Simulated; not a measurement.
# Ti on the Ca site in CaO: how the atoms around it move

Ti on the Ca site in CaO, a crystal with space group Fm3̄m: neutral, in a supercell of 54 atoms. The atoms were relaxed with r²SCAN.

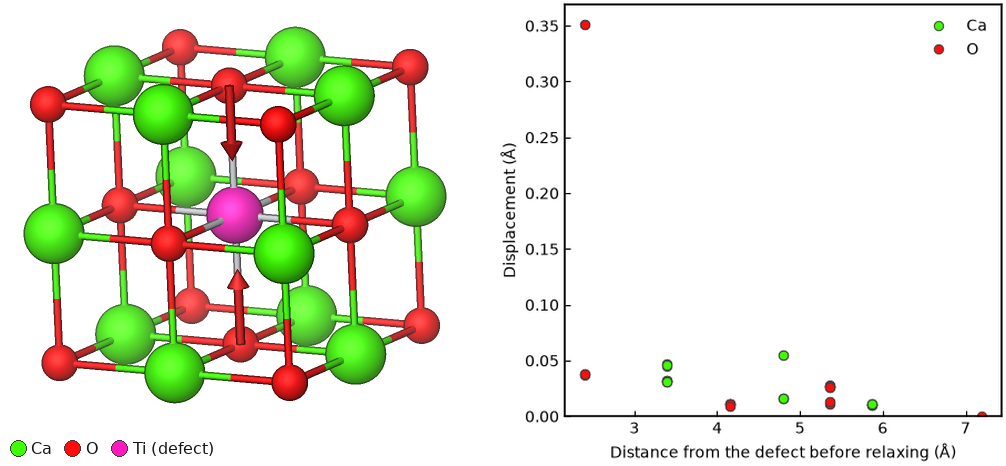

Left: the surroundings of the defect before relaxing, with arrows 4 times as long as the displacements. Right: how far each other atom moves.

The nearest neighbours of the Ti atom are six O. Their distance from it shrinks from 2.40 to 2.26 Å on average. They don't all do so alike: afterwards they lie between 2.05 and 2.36 Å away. The largest displacement of another atom is 0.35 Å; beyond 5.1 Å, half the shortest distance between a defect and its periodic image, no atom moves by more than 0.03 Å.

Run time: 2.7 min on 4 threads of Intel Xeon Platinum 8559C (Emerald Rapids), shared host (relaxation of atoms, r2SCAN, Ca26TiO27, 54 atoms, k-mesh 1×1×1, cutoff 500 eV).
